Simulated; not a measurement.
# Ga2O3 (R-3c): H_O, q = +2

Aim: the structure, spin and electronic states of H_O in Ga2O3 (R-3c) with charge +2. The model is a cell of 80 host atoms with 1 O taken out and 1 H put in.

Method: plane-wave PAW DFT, PBEsol; relaxation and single points of a defect supercell at fixed charge in a uniform background.

### 1. Starting point

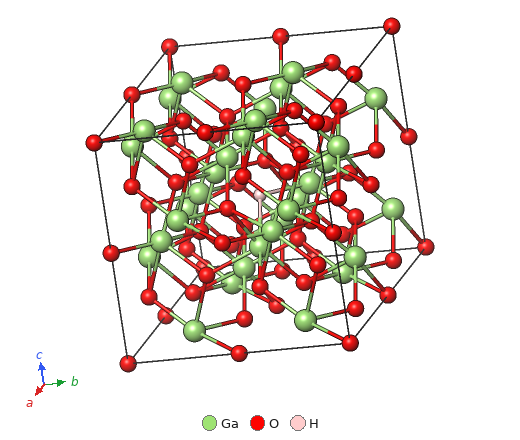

The starting structure, seen slightly off an axis (gallium green, oxygen red, hydrogen pink). Bonds to atoms that aren't drawn are left out. Some periodic images of atoms are drawn too.

The cell holds 80 atoms: 32 Ga, 47 O and 1 H. Cell: a = 10.665 Å, b = 10.665 Å, c = 10.665 Å, α = 55.9°, β = 55.9°, γ = 55.9°. It derives from Ga2O3 (space group R-3c). Nearest the centre at fractional (0.625, 0.276, 0.474): H48 at 0.00 Å, Ga1 at 1.93 Å, Ga42 at 1.93 Å, Ga53 at 2.08 Å, Ga54 at 2.08 Å, O80 at 2.62 Å, O19 at 2.62 Å, O15 at 2.72 Å. The cell carries charge +2.

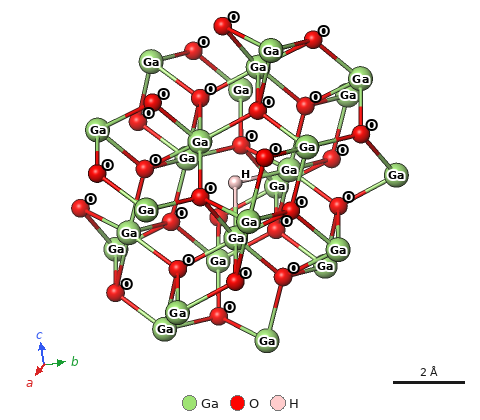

The atoms within 5 Å of the centre.

Coordinates:

```xyz
80
Lattice="5.0010 2.8873 8.9658 -5.0010 2.8873 8.9658 0.0000 -5.7747 8.9658" Properties=species:S:1:pos:R:3 pbc="T T T"
Ga    0.0000    0.0000   11.5084
Ga    0.0000    0.0000    8.6647
Ga    0.0000    0.0000    1.9403
Ga    0.0000    0.0000    4.7840
O     0.7571    1.5760    5.6036
O     0.9863   -1.4437    5.6036
O    -1.7434   -0.1323    5.6036
O    -0.7571   -1.5760    7.8451
O     1.7434    0.1323    7.8451
O    -0.9863    1.4437    7.8451
Ga    0.0000   -2.8873   15.9913
Ga    0.0000   -2.8873   13.1476
Ga    0.0000   -2.8873    6.4232
Ga    0.0000   -2.8873    9.2670
O     0.7571   -1.3114   10.0866
O     0.9863   -4.3310   10.0866
O    -1.7434   -3.0197   10.0866
O    -0.7571   -4.4633   12.3280
O     1.7434   -2.7550   12.3280
O    -0.9863   -1.4437   12.3280
Ga   -2.5005    1.4437   15.9913
Ga   -2.5005    1.4437   13.1476
Ga   -2.5005    1.4437    6.4232
Ga   -2.5005    1.4437    9.2670
O    -1.7434    3.0197   10.0866
O    -1.5142    0.0000   10.0866
O    -4.2439    1.3114   10.0866
O    -3.2576   -0.1323   12.3280
O    -0.7571    1.5760   12.3280
O    -3.4868    2.8873   12.3280
Ga   -2.5005   -1.4437   20.4742
Ga   -2.5005   -1.4437   17.6305
Ga   -2.5005   -1.4437   10.9061
Ga   -2.5005   -1.4437   13.7499
O    -1.7434    0.1323   14.5695
O    -1.5142   -2.8873   14.5695
O    -4.2439   -1.5760   14.5695
O    -3.2576   -3.0197   16.8109
O    -0.7571   -1.3114   16.8109
O    -3.4868    0.0000   16.8109
Ga    2.5005    1.4437   15.9913
Ga    2.5005    1.4437   13.1476
Ga    2.5005    1.4437    6.4232
Ga    2.5005    1.4437    9.2670
O     3.2576    3.0197   10.0866
O     3.4868    0.0000   10.0866
O     0.7571    1.3114   10.0866
H     1.7434   -0.1323   12.3280
O     4.2439    1.5760   12.3280
O     1.5142    2.8873   12.3280
Ga    2.5005   -1.4437   20.4742
Ga    2.5005   -1.4437   17.6305
Ga    2.5005   -1.4437   10.9061
Ga    2.5005   -1.4437   13.7499
O     3.2576    0.1323   14.5695
O     3.4868   -2.8873   14.5695
O     0.7571   -1.5760   14.5695
O     1.7434   -3.0197   16.8109
O     4.2439   -1.3114   16.8109
O     1.5142    0.0000   16.8109
Ga    0.0000    2.8873   20.4742
Ga    0.0000    2.8873   17.6305
Ga    0.0000    2.8873   10.9061
Ga    0.0000    2.8873   13.7499
O     0.7571    4.4633   14.5695
O     0.9863    1.4437   14.5695
O    -1.7434    2.7550   14.5695
O    -0.7571    1.3114   16.8109
O     1.7434    3.0197   16.8109
O    -0.9863    4.3310   16.8109
Ga    0.0000    0.0000   24.9572
Ga    0.0000    0.0000   22.1134
Ga    0.0000    0.0000   15.3891
Ga    0.0000    0.0000   18.2328
O     0.7571    1.5760   19.0524
O     0.9863   -1.4437   19.0524
O    -1.7434   -0.1323   19.0524
O    -0.7571   -1.5760   21.2938
O     1.7434    0.1323   21.2938
O    -0.9863    1.4437   21.2938
```

Known beforehand: the electronic dielectric constant, (4.48, 4.48, 4.34), and the static one, (13.08, 13.08, 18.82), from a response run on this crystal (DFPT, PBEsol) at that run's own cell.

The cell's shortest repeat is 10.0 Å.

The run is spin-polarised, with the moment locked to 1 μB.

### 2. Relaxing the atoms, PBEsol

Random displacements of about 0.05 Å break the site symmetry at the start, so that the relaxation can reach a distorted minimum if there is one. Forces are taken at one point at (¼, ¼, ¼). The cell holds 2 electrons fewer than the neutral one, with a uniform background that keeps it neutral on the whole. The electron count is odd, so at least one spin is unpaired; this run locks the moment at 1 μB.

File qp2_M1.relax/input.yaml:

```yaml
crystal:
  lattice:
    - [2.50051634, 1.4436738, 4.48291352]
    - [-2.50051634, 1.4436738, 4.48291352]
    - [0.0, -2.88734754, 4.48291354]
  atoms:
    - { symbol: Ga, position: [0.85572467, 0.85572467, 0.85572467] }
    - { symbol: Ga, position: [0.64427533, 0.64427533, 0.64427533] }
    - { symbol: Ga, position: [0.14427533, 0.14427533, 0.14427533] }
    - { symbol: Ga, position: [0.35572467, 0.35572467, 0.35572467] }
    - { symbol: O, position: [0.75, 0.4472156, 0.0527844] }
    - { symbol: O, position: [0.4472156, 0.0527844, 0.75] }
    - { symbol: O, position: [0.0527844, 0.75, 0.4472156] }
    - { symbol: O, position: [0.25, 0.5527844, 0.9472156] }
    - { symbol: O, position: [0.9472156, 0.25, 0.5527844] }
    - { symbol: O, position: [0.5527844, 0.9472156, 0.25] }
  supercell: [2, 2, 2]
  defects: [{ substitution: { at: 47, symbol: H } }]
total_charge: 2
basis:
  ecutwfc: 420
  xc_grid: 2
hamiltonian:
  xc: pbesol
  pseudopotentials: { kind: paw, paw: { folder: soft_1 }, xc_functional: pbe }
kpoints:
  mp_grid: { grid: [1, 1, 1], shift: [0.25, 0.25, 0.25] }
magnetization:
  spin_polarized: true
  initial_magnetization: 1
  spin_locking: { lock_magnetization: hard }
scf:
  occupations: { method: fixed }
  max_iter: 100
output:
  forces: true
  charged_corrections:
    epsilon: [4.48, 4.48, 4.34]
    static_epsilon: [13.08, 13.08, 18.82]
relax:
  f_tol: 0.02
  max_steps: 80
  random_displacement: { amplitude: 0.05, seed: 7355 }
checkpoint:
  write: "../qp2_M1.relax.run"
  compress: false
  write_wavefunctions: true
  write_every: 100000
```

Run with:

```sh
$ dft run input.yaml --threads 4 --pin off --max-ram 15073MiB --backend cpu --events-out ev --progress --plain --runs-dir out
```

Numbers of over 12 decimals in the logs are rounded to 6 here.

What it wrote:

```text
[... repeated set-up lines and file paths are left out, and long positions are rounded to six places ...]
Engine: dft, aarch64-unknown-linux-gnu
Pseudopotentials: kind: paw
Pseudopotential: Ga, paw, valence charge 13, recommended cutoff 420 eV (normal), soft_1/Ga.paw
Pseudopotential: O, paw, valence charge 6, recommended cutoff 420 eV (normal), soft_1/O.paw
Pseudopotential: H, paw, valence charge 1, recommended cutoff 420 eV (normal), soft_1/H.paw
Functional definition: PBEsol
  exchange = pbesol_x
  correlation = pbesol_c
Crystal: 80 atoms, lattice volume = 776.784 Å³
Basis set: ecut = 420 eV, 15215 PW (Γ), exchange–correlation on 144×144×144 points (8 copies of the dense FFT grid, shifted against one another)
Bands: 429, of which v1, the nominal top of the filled ones, is band 349 counted from 1 (348 counted from 0)
Symmetry: 1 space group operations
k-points: 1
Non-local potential: Ga, projectors of the file, l = 0: 2, l = 1: 2, l = 2: 3, l = 3: 1
Non-local potential: O, projectors of the file, l = 0: 2, l = 1: 2, l = 2: 1
Non-local potential: H, projectors of the file, l = 0: 2, l = 1: 1
PAW form: soft (Blöchl's): semilocal exchange-correlation on the pseudo side does not see the compensation charge
PAW frozen core: Ga, regenerated for the run's functional, and the local potential with it (the file was generated under x = pbe(κ = 0.804, μ = 0.219515), c = pbe(β = 0.066725))
PAW frozen core: O, regenerated for the run's functional, and the local potential with it (the file was generated under x = pbe(κ = 0.804, μ = 0.219515), c = pbe(β = 0.066725))
PAW one-centre angular grid: Ga, 590 points (default); XC on 64 Gauss nodes
PAW one-centre angular grid: O, 110 points (default); XC on 64 Gauss nodes
PAW one-centre angular grid: H, 110 points (default); XC on 64 Gauss nodes
Initial density: superposition of atomic densities (chi_scale 0.1, normalization cell, long waves kept (reshape's long-wave potential 0.35 eV rms))
Starting moments: Σ|m| = 1 μB on 80 of 80 sites
Initial wavefunctions: pseudopotential atomic-orbital guess
Functional: x = pbesol(κ = 0.804, μ = 0.123457), c = pbesol(β = 0.046)
SCF iter   1: F=—  HF=-146227.558877 eV  |F-HF|=—  |Δ(HF+E_count)|=         —  Δρ=6.59e-2 (↑6.40e-2 ↓6.59e-2)  dr2=5.57e1  dr2_m=7.95e-2  M=1.000 μB ∫|m|=1.037 μB  β_m=0.30  ethr=3.10e-3  ⟨swp⟩=4.0  Hψ=2290  notcnv=0  defer=150
preconditioner: auto → Resta (q_TF=auto, 2.679 Å⁻¹)  ε∞=4.4  [insulator: Δε(μ)=0.037 eV  Ē_g=19.014 eV  n_scr=276 (ndim 8)  ℏωp=35.2 eV  f_vac=0.000  ε∞_Penn≈4.4]
spin=Collinear: Resta preconditioning applied to the charge; magnetization (m = ρ↑ − ρ↓) channel mixes plain (no charge-response kernel on spin).
SCF iter   2: F=—  HF=-146216.289733 eV  |F-HF|=—  |Δ(HF+E_count)|=    1.13e1  Δρ=4.42e-2 (↑4.27e-2 ↓4.42e-2)  dr2=2.58e1  dr2_m=5.89e-2  M=1.000 μB ∫|m|=1.052 μB  β_m=0.59  ethr=3.10e-3  ⟨swp⟩=3.0  Hψ=1258  notcnv=0  defer=155
SCF iter   3: F=—  HF=-146207.151118 eV  |F-HF|=—  |Δ(HF+E_count)|=    9.14e0  Δρ=2.44e-2 (↑1.18e-2 ↓2.44e-2)  dr2=9.84e0  dr2_m=4.89e-1  M=1.000 μB ∫|m|=1.189 μB  β_m=0.52  ethr=3.10e-3  ⟨swp⟩=2.0  Hψ=1327  notcnv=0  defer=152
SCF iter   4: F=—  HF=-146205.500383 eV  |F-HF|=—  |Δ(HF+E_count)|=    1.65e0  Δρ=9.47e-3 (↑4.05e-3 ↓9.47e-3)  dr2=1.40e0  dr2_m=1.15e-1  M=1.000 μB ∫|m|=1.135 μB  β_m=0.52  ethr=1.41e-3  ⟨swp⟩=2.0  Hψ=990  notcnv=0  defer=157
SCF iter   5: F=—  HF=-146205.496442 eV  |F-HF|=—  |Δ(HF+E_count)|=   3.94e-3  Δρ=6.16e-3 (↑3.11e-3 ↓6.16e-3)  dr2=6.66e-1  dr2_m=3.32e-2  M=1.000 μB ∫|m|=1.121 μB  β_m=0.49  ethr=2.01e-4  ⟨swp⟩=2.0  Hψ=1541  notcnv=0  defer=157
SCF iter   6: F=—  HF=-146205.528814 eV  |F-HF|=—  |Δ(HF+E_count)|=   3.24e-2  Δρ=6.52e-3 (↑1.85e-3 ↓6.52e-3)  dr2=5.38e-1  dr2_m=6.15e-2  M=1.000 μB ∫|m|=1.133 μB  β_m=0.52  ethr=9.55e-5  ⟨swp⟩=2.0  Hψ=1133  notcnv=0  defer=157
SCF iter   7: F=—  HF=-146205.551303 eV  |F-HF|=—  |Δ(HF+E_count)|=   2.25e-2  Δρ=5.33e-3 (↑1.62e-3 ↓5.33e-3)  dr2=4.26e-1  dr2_m=3.94e-2  M=1.000 μB ∫|m|=1.131 μB  β_m=0.50  ethr=7.73e-5  ⟨swp⟩=2.0  Hψ=853  notcnv=0  defer=157
SCF iter   8: F=—  HF=-146205.553892 eV  |F-HF|=—  |Δ(HF+E_count)|=   2.59e-3  Δρ=3.56e-3 (↑9.07e-4 ↓3.56e-3)  dr2=1.65e-1  dr2_m=2.03e-2  M=1.000 μB ∫|m|=1.127 μB  β_m=0.43  ethr=6.11e-5  ⟨swp⟩=2.0  Hψ=753  notcnv=0  defer=157
SCF iter   9: F=—  HF=-146205.551743 eV  |F-HF|=—  |Δ(HF+E_count)|=   2.15e-3  Δρ=2.79e-3 (↑4.85e-4 ↓2.79e-3)  dr2=9.17e-2  dr2_m=1.34e-2  M=1.000 μB ∫|m|=1.127 μB  β_m=0.57  ethr=2.36e-5  ⟨swp⟩=1.5  Hψ=709  notcnv=0  defer=155
SCF iter  10: F=—  HF=-146205.551292 eV  |F-HF|=—  |Δ(HF+E_count)|=   4.51e-4  Δρ=1.42e-3 (↑3.34e-4 ↓1.42e-3)  dr2=2.45e-2  dr2_m=2.81e-3  M=1.000 μB ∫|m|=1.126 μB  β_m=0.48  ethr=1.32e-5  ⟨swp⟩=2.0  Hψ=715  notcnv=0  defer=156
SCF iter  11: F=—  HF=-146205.550169 eV  |F-HF|=—  |Δ(HF+E_count)|=   1.12e-3  Δρ=7.10e-4 (↑1.63e-4 ↓7.10e-4)  dr2=4.45e-3  dr2_m=9.30e-4  M=1.000 μB ∫|m|=1.126 μB  β_m=0.52  ethr=3.52e-6  ⟨swp⟩=2.0  Hψ=1320  notcnv=0  defer=154
SCF iter  12: F=—  HF=-146205.549569 eV  |F-HF|=—  |Δ(HF+E_count)|=   6.00e-4  Δρ=4.96e-4 (↑1.46e-4 ↓4.96e-4)  dr2=3.32e-3  dr2_m=3.39e-4  M=1.000 μB ∫|m|=1.127 μB  β_m=0.45  ethr=6.38e-7  ⟨swp⟩=2.0  Hψ=1176  notcnv=0  defer=150
SCF iter  13: F=—  HF=-146205.549455 eV  |F-HF|=—  |Δ(HF+E_count)|=   1.14e-4  Δρ=4.57e-4 (↑7.38e-5 ↓4.57e-4)  dr2=2.37e-3  dr2_m=3.45e-4  M=1.000 μB ∫|m|=1.128 μB  β_m=0.35  ethr=4.76e-7  ⟨swp⟩=2.0  Hψ=806  notcnv=0  defer=150
SCF iter  14: F=—  HF=-146205.549418 eV  |F-HF|=—  |Δ(HF+E_count)|=   3.73e-5  Δρ=2.37e-4 (↑4.99e-5 ↓2.37e-4)  dr2=7.02e-4  dr2_m=9.31e-5  M=1.000 μB ∫|m|=1.127 μB  β_m=0.29  ethr=3.40e-7  ⟨swp⟩=1.5  Hψ=712  notcnv=0  defer=150
SCF iter  15: F=—  HF=-146205.549411 eV  |F-HF|=—  |Δ(HF+E_count)|=   7.03e-6  Δρ=1.70e-4 (↑3.39e-5 ↓1.70e-4)  dr2=2.83e-4  dr2_m=4.91e-5  M=1.000 μB ∫|m|=1.127 μB  β_m=0.25  ethr=1.01e-7  ⟨swp⟩=1.0  Hψ=708  notcnv=0  defer=150
SCF iter  16: F=—  HF=-146205.549406 eV  |F-HF|=—  |Δ(HF+E_count)|=   4.76e-6  Δρ=6.58e-5 (↑2.38e-5 ↓6.58e-5)  dr2=4.88e-5  dr2_m=7.91e-6  M=1.000 μB ∫|m|=1.127 μB  β_m=0.32  ethr=4.06e-8  ⟨swp⟩=1.0  Hψ=708  notcnv=0  defer=150
SCF iter  17: F=—  HF=-146205.549407 eV  |F-HF|=—  |Δ(HF+E_count)|=   1.27e-6  Δρ=3.65e-5 (↑1.35e-5 ↓3.65e-5)  dr2=1.54e-5  dr2_m=2.38e-6  M=1.000 μB ∫|m|=1.127 μB  β_m=0.38  ethr=6.99e-9  ⟨swp⟩=1.0  Hψ=708  notcnv=0  defer=150
SCF iter  18: F=—  HF=-146205.549408 eV  |F-HF|=—  |Δ(HF+E_count)|=   9.46e-7  Δρ=3.16e-5 (↑7.12e-6 ↓3.16e-5)  dr2=1.20e-5  dr2_m=1.66e-6  M=1.000 μB ∫|m|=1.127 μB  β_m=0.37  ethr=1.43e-9  ⟨swp⟩=2.5  Hψ=1566  notcnv=0
[...]
relax step   4: F+E_penalty+E_count = -146207.27003970 eV  Δ(F+E_penalty+E_count) = -1.402e-2 eV  max|allowed force component| = 2.542e-1 eV/Å  Δτ_max = 0.0930 Å  (10 SCF iters, dr2 threshold 2.89e-6 eV, accepted)
relax step   5: F+E_penalty+E_count = -146207.28892619 eV  Δ(F+E_penalty+E_count) = -1.889e-2 eV  max|allowed force component| = 5.024e-2 eV/Å  Δτ_max = 0.0455 Å  (9 SCF iters, dr2 threshold 4.04e-6 eV, accepted)
relax step   6: F+E_penalty+E_count = -146207.29077592 eV  Δ(F+E_penalty+E_count) = -1.850e-3 eV  max|allowed force component| = 3.341e-2 eV/Å  Δτ_max = 0.0120 Å  (9 SCF iters, accepted)
SCF iter   1: F=—  HF=-146207.292656 eV  |F-HF|=—  |Δ(HF+E_count)|=         —  Δρ=4.81e-4 (↑2.81e-4 ↓4.81e-4)  dr2=3.43e-3  dr2_m=2.77e-4  M=1.000 μB ∫|m|=1.120 μB  β_m=0.30  ethr=1.39e-6  ⟨swp⟩=4.0  Hψ=1921  notcnv=0  defer=157
SCF iter   2: F=—  HF=-146207.292283 eV  |F-HF|=—  |Δ(HF+E_count)|=   3.72e-4  Δρ=2.13e-4 (↑2.03e-4 ↓2.13e-4)  dr2=5.47e-4  dr2_m=2.08e-5  M=1.000 μB ∫|m|=1.120 μB  β_m=0.37  ethr=4.92e-7  ⟨swp⟩=1.0  Hψ=932  notcnv=0  defer=152
SCF iter   3: F=—  HF=-146207.292179 eV  |F-HF|=—  |Δ(HF+E_count)|=   1.04e-4  Δρ=1.23e-4 (↑1.03e-4 ↓1.23e-4)  dr2=1.76e-4  dr2_m=1.16e-5  M=1.000 μB ∫|m|=1.120 μB  β_m=0.44  ethr=7.84e-8  ⟨swp⟩=2.5  Hψ=1309  notcnv=0  defer=152
SCF iter   4: F=—  HF=-146207.292146 eV  |F-HF|=—  |Δ(HF+E_count)|=   3.31e-5  Δρ=2.31e-5 (↑2.04e-5 ↓2.31e-5)  dr2=8.07e-6  dr2_m=2.91e-7  M=1.000 μB ∫|m|=1.120 μB  β_m=0.52  ethr=2.53e-8  ⟨swp⟩=2.0  Hψ=1247  notcnv=0  defer=152
SCF iter   5: F=—  HF=-146207.291324 eV  |F-HF|=—  |Δ(HF+E_count)|=   8.22e-4  Δρ=1.27e-5 (↑9.46e-6 ↓1.27e-5)  dr2=3.32e-6  dr2_m=1.43e-7  M=1.000 μB ∫|m|=1.120 μB  β_m=0.58  ethr=1.16e-9  ⟨swp⟩=2.0  Hψ=1339  notcnv=0  defer=152
SCF iter   6: F=—  HF=-146207.291326 eV  |F-HF|=—  |Δ(HF+E_count)|=   1.29e-6  Δρ=8.51e-6 (↑4.40e-6 ↓8.51e-6)  dr2=1.13e-6  dr2_m=8.43e-8  M=1.000 μB ∫|m|=1.120 μB  β_m=0.61  ethr=4.76e-10  ⟨swp⟩=2.0  Hψ=1332  notcnv=0  defer=152
SCF iter   7: F=—  HF=-146207.291325 eV  |F-HF|=—  |Δ(HF+E_count)|=   3.81e-8  Δρ=5.86e-6 (↑2.33e-6 ↓5.86e-6)  dr2=5.28e-7  dr2_m=3.87e-8  M=1.000 μB ∫|m|=1.120 μB  β_m=0.54  ethr=1.62e-10  ⟨swp⟩=2.5  Hψ=1172  notcnv=0  defer=152
iter 8 did not close the SCF: its close was put off for a magnetic moment that had not settled (scf_convergence_deferred on its scf_iter line)
SCF iter   8: F=-146207.291325 eV  HF=-146207.291325 eV  |F-HF|=1.62e-8  |Δ(HF+E_count)|=   6.34e-8  Δρ=1.28e-6 (↑9.32e-7 ↓1.28e-6)  dr2=3.38e-8  dr2_m=1.97e-9  M=1.000 μB ∫|m|=1.120 μB  β_m=0.54  ethr=1.43e-11  ⟨swp⟩=2.0  Hψ=2268  notcnv=0
SCF iter   9: F=-146207.291325 eV  HF=-146207.291325 eV  |F-HF|=5.82e-11  |Δ(HF+E_count)|=   1.14e-9  Δρ=5.93e-7 (↑4.15e-7 ↓5.93e-7)  dr2=5.91e-9  dr2_m=4.66e-10  M=1.000 μB ∫|m|=1.120 μB  ethr=4.85e-12  ⟨swp⟩=1.0  Hψ=1988  notcnv=0
SCF 7 converged in 9 iterations: F = -146207.291325 eV  dr2 = 5.91e-9
relax step   7: F+E_penalty+E_count = -146207.29132542 eV  Δ(F+E_penalty+E_count) = -5.495e-4 eV  max|allowed force component| = 1.786e-2 eV/Å  Δτ_max = 0.0038 Å  (9 SCF iters, accepted)
NSCF: frozen V_eff on 1 k-points
the band table was solved once a step of the walk had ended and its energy, with any forces and stress, was formed, with the checks that follow a solve (3241 applications of the Hamiltonian). They found nothing against the state; [...]
SCF converged after 9 iterations
Stability checked in part: among states of this total moment the steps that led to this state did not find it unstable. No probe was made; neither looks for a lower state of another moment (fixed_total_moment; see scf.lower_state_search)
Magnetization: 1.0000 μB (349.0000 up, 348.0000 down)
Absolute magnetization: 1.1203 μB (∫|ρ↑−ρ↓|, with the PAW one-centre terms)
Spin contamination: 0.0007 ħ² per cell (⟨S²⟩ above its minimum at these occupations)
Per-site moments (μB) at R_I (Å): [(0.00268247, 0.778962), (0.000241612, 0.789221), (0.000390869, 0.794782), [... 77 left out ...]
Free energy (F): -146207.291325 eV
Harris-Foulkes:  -146207.291325 eV  (|F-HF|=5.82e-11)
Internal energy: -146207.291325 eV  (E = F + TS)
E sigma→0 (E₀):  -146207.291325 eV
Fermi energy:    8.690502 (↑ 8.672903, ↓ 8.690502) eV
--- Per-component energies (eV) ---
  E_band       = -148.972184
  E_kinetic    = 11512.511714
  E_local      = -51635.045537  (includes V_loc(G=0)·N_el)
  E_nonlocal   = -268.052531
  E_hartree    = 30935.818705
  E_xc         = -5282.976382
  E_vxc        = -6005.764031  (∫ρ·V_xc dr)
  E_paw        = -70168.328628  (= ΣΔE_a)
  E_vpaw       = -15624.287476  (= ΣTr[D̂ρ^β])
  E_aug_tail   = 0.029742  (compensation charges beyond the density's cutoff)
  E_ewald      = -61330.522273
  E_core_change = 29.273864  (= ΣΔE_core)
  E_smearing   = -0.000000  (= −TS)
  E_closure    = -0.000000  (closes the sum)
  E_deformation_potential = 36.899547  (in the stress; not in F)
  Σ components = -146207.291325   (vs F -146207.291325, Δ=0.00e0)
--- Forces (eV/Å), atoms counted from 1 ---
  atom   1  Ga    -0.01785977    -0.00246864    -0.01401898
  atom   2  Ga     0.00280423     0.00419820    -0.00629865
  [... 12 atoms left out ...]
  atom  15  O     -0.00302757    -0.00045735     0.00118930
  [... 3 atoms left out ...]
  atom  19  O     -0.00130345    -0.00703298    -0.00037244
  [... 22 atoms left out ...]
  atom  42  Ga     0.01078937     0.00870110     0.01244076
  [... 5 atoms left out ...]
  atom  48  H     -0.00040649     0.00416984     0.00143922
  [... 4 atoms left out ...]
  atom  53  Ga     0.00011937     0.00137536     0.00059388
  atom  54  Ga    -0.00031912    -0.00303298    -0.00245438
  atom  55  O      0.00009171     0.00317900    -0.00128504
  [... 1 atom left out ...]
  atom  57  O     -0.00141373     0.00222312    -0.00299423
  [... 22 atoms left out ...]
  atom  80  O      0.00811869    -0.00312821     0.00132048
  max |Σ_I F_I| component: 6.85e-6 eV/Å
--- Charged-cell corrections in eV (Makov–Payne, q = +2.000 e, ε = [13.080, 13.080, 18.820]) ---
  F (periodic)     = -146207.291325  (uncorrected; the corrections below are reported, never added to it)
  E_corr1          = +0.612198  (monopole, q²α_M/2ε̄L, of the cell on which ε is isotropic)
  F Makov-Payne    = -146206.679128  (F + E_corr1; no measured alignment; for a localised charge, not one spread in a band: unchecked)
  no potential alignment in this run, which stands beside a crystal: run the host's input off dft write-host-input, and read the two finished runs by dft place-levels (neither reads a slab, a wire or a sheet, whose cell leaves a vacuum)
--- Band table (eV) ---
  k-point 0 ↑: bands = ["-9.9833", "-9.5278", "-9.2263", "-9.2064", [... 421 left out ...] "20.5081", "20.5791", "20.5870", "20.6163"]
  k-point 0 ↓: bands = ["-9.9612", "-9.5052", "-9.2046", "-9.1800", [... 421 left out ...] "20.5189", "20.5875", "20.5998", "20.6250"]
--- Relaxed structure (7 steps of the walk, 7 accepted, 0 SCFs on fresh bases) ---
  F+E_penalty+E_count = -146207.29132542 eV   max|allowed force component| = 1.786e-2 eV/Å
  atoms:
    - { symbol: Ga, position: [0.419556, 0.433127, 0.423338] }
    - { symbol: Ga, position: [0.320203, 0.321515, 0.320680] }
    [... 12 atoms left out ...]
    - { symbol: O, position: [0.379523, 0.222601, 0.526930] }
    [... 3 atoms left out ...]
    - { symbol: O, position: [0.478923, 0.127210, 0.768067] }
    [... 22 atoms left out ...]
    - { symbol: Ga, position: [0.830280, 0.327305, 0.317318] }
    [... 5 atoms left out ...]
    - { symbol: H, position: [0.624732, 0.305987, 0.444662] }
    [... 4 atoms left out ...]
    - { symbol: Ga, position: [0.567482, 0.058099, 0.581456] }
    - { symbol: Ga, position: [0.682251, 0.169168, 0.692417] }
    - { symbol: O, position: [0.870205, 0.223661, 0.527934] }
    [... 1 atom left out ...]
    - { symbol: O, position: [0.529480, 0.371647, 0.717707] }
    [... 22 atoms left out ...]
    - { symbol: O, position: [0.770739, 0.982576, 0.623311] }
```

Wall time 7.2 min (4 threads of Arm Neoverse V1, shared host); peak memory 3.9 GiB; 28 min of CPU time.

(Continued in part 2 of 2.)

[Logs are printed without paths, hosts, clocks, repeated set-up lines and the standing remarks that a program may print on its own settings, such as how far it seeks lower states.]

[Hosts, paths, dates, database ids (printed as entryN), source tags and the programs' standing remarks are cut or masked in the printed files.]

[A defect's name tells the site on which it was built; relaxed atoms can leave that site.]

[For some hosts the program warned that the k-mesh of the response run may be too coarse for force constants and the static dielectric constant; such warnings are not shown here.]
